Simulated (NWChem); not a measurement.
**P2 (diphosphorus) at HF/def2-TZVP**

Aim: the vertical ionisation energy of P2 (diphosphorus) at HF/def2-TZVP, from 2 runs. 

The results are computed with NWChem 7.3.0.

**What was measured.**

NIST CCCBDB quotes, for the gas: vertical ionisation energy 10.62 eV.

The results are compared with them further down.

### 1 Starting point

P2: 2 atoms, total charge 0, spin state singlet. SMILES: `P#P`. The bond length is the measured one.

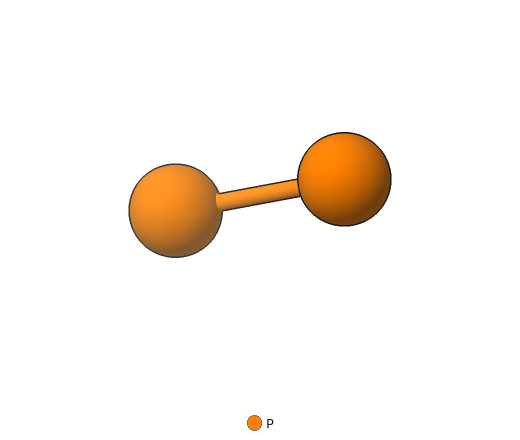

Viewed from a chosen angle; phosphorus orange.

### 2 The energy at HF/def2-TZVP

p2.xyz

```xyz
2

P      0.000000     0.000000     0.000000
P      0.000000     0.000000     1.893400
```

p2.nw

```
start p2
memory 2200 mb

geometry noautosym nocenter noautoz
   load format xyz p2.xyz
end

basis spherical bse
   * library def2-TZVP
end

scf
   nopen 0
   rhf
   thresh 1e-08
   maxiter 80
   print low
end

task scf energy
```

The run is started by

```sh
$ nwchem p2.nw > p2.out
```

The program printed, cut to the lines that bear on the results:

```text
[...]
  functions       =    74
[...]
  wavefunction    = RHF
[...]
         Total SCF energy =   -681.479979651305
      One-electron energy =  -1068.617853674190
      Two-electron energy =    324.253707431076
 Nuclear repulsion energy =     62.884166591810
        Time for solution =      8.9s
 Task  times  cpu:        9.3s     wall:        9.3s
[...]
```

Wall time 9.9 s (1 thread of Intel Xeon Platinum 8259CL at 2.50GHz (Skylake/Cascade Lake), shared host); peak memory 0.1 GiB.

### 3 The doublet cation, same level

p2.nw

```
echo
start p2
title "diphosphorus"
memory 2200 mb
charge 1
geometry noautosym nocenter noautoz
 P     0.000000    0.000000    0.000000
 P     0.000000    0.000000    1.893400
end
basis spherical bse
 * library def2-TZVP
end
scf
 nopen 1
 uhf
 thresh 1e-08
 maxiter 80
 noprint "final vectors analysis"
end
task scf energy
```

The run is started by

```sh
$ nwchem p2.nw > p2.out
```

The program printed:

```text
[...]
  functions       =    74
[...]
  wavefunction    = UHF
[...]
         Total SCF energy =   -681.110376545579
      One electron energy =  -1059.572740686758
      Two electron energy =    315.578197549370
 Nuclear repulsion energy =     62.884166591809
                       Sz =      0.5000
                 Sz(Sz+1) =      0.7500
                      S^2 =      0.7859
[...]
```

Run time: 12 s. Hardware: 1 thread of Intel Xeon Platinum 8259CL at 2.50GHz (Skylake/Cascade Lake), shared host; peak memory 0.1 GiB.

### 4 What came out

At HF/def2-TZVP:

```
                                          quantity          value
                          singlet P2: total energy  -681.47998 Eh
                      doublet cation: total energy  -681.11038 Eh
                              doublet cation: ⟨S²⟩          0.786
vertical ionisation energy (to the doublet cation)      10.057 eV
```

Removing an electron at fixed nuclei costs 10.06 eV (232 kcal/mol). The measured vertical value is 10.62 eV (NIST CCCBDB): this level is 0.56 eV (5 %) too low.
